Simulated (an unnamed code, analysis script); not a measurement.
# Does MnSi want to be a ferromagnet?

MnSi in the cubic space group P2₁3, a = 4.548 Å. The total spin moment was held at a series of values (the cell holds 8 atoms), computed with PBE in the unnamed code (a plane-wave cutoff of 420 eV and 9 × 9 × 9 k-points). The second plot shows the slope dE/dM, which is the magnetic field needed to hold each moment (1 meV/μB is 17.3 T). Energies count from the state without a moment.

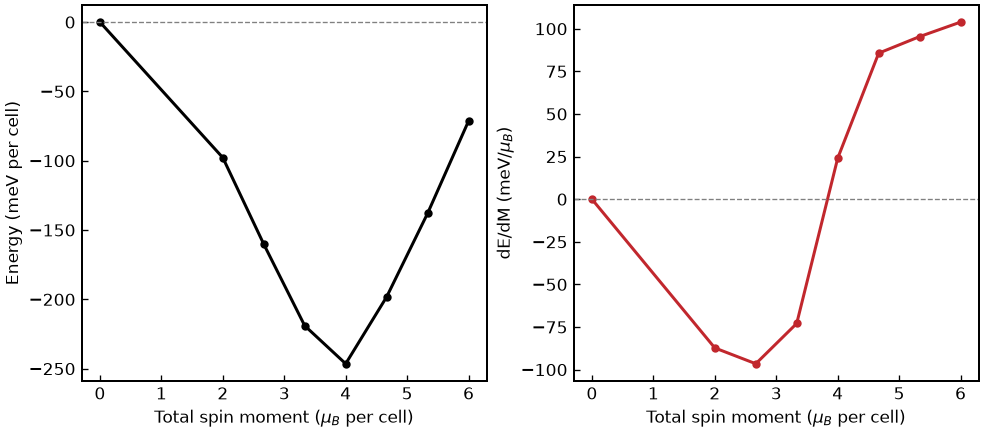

The energy falls as soon as a moment forms, so the state without spin is unstable, as by Stoner's criterion. A run with a free moment settles at 3.95 μB per cell, where the slope jumps through zero. The lowest point of the curve is 246 meV below the state without spin. Holding 6.00 μB would take about 1800 T. Only uniform moments are compared here; antiferromagnetic orders would need separate runs.

Wall times in the study that this comes from, which may hold more runs than are used here (unnamed code, MnSi, 8 atoms, k-mesh 9×9×9, cutoff 420 eV), on shared hosts:

| run | level | hardware | runs | wall time |
| --- | --- | --- | --- | --- |
| SCF, from a saved state | PBE, spin-polarised | 4 threads of Arm Neoverse V2 | 1 | 8.3 s |
| SCF | PBE | 1 thread of Arm Neoverse V2 | 2 | 14 s each |
| SCF (stopped at its time limit) | PBE, spin-polarised | 1 thread of Arm Neoverse V2 | 2 | 5.1 to 5.2 min each |
| SCF | PBE, spin-polarised | 1 thread of Arm Neoverse V2 | 11 | 48 s to 2.8 min each |

Each time is that of one step. Some steps read the files of earlier runs, which need not all be listed here.
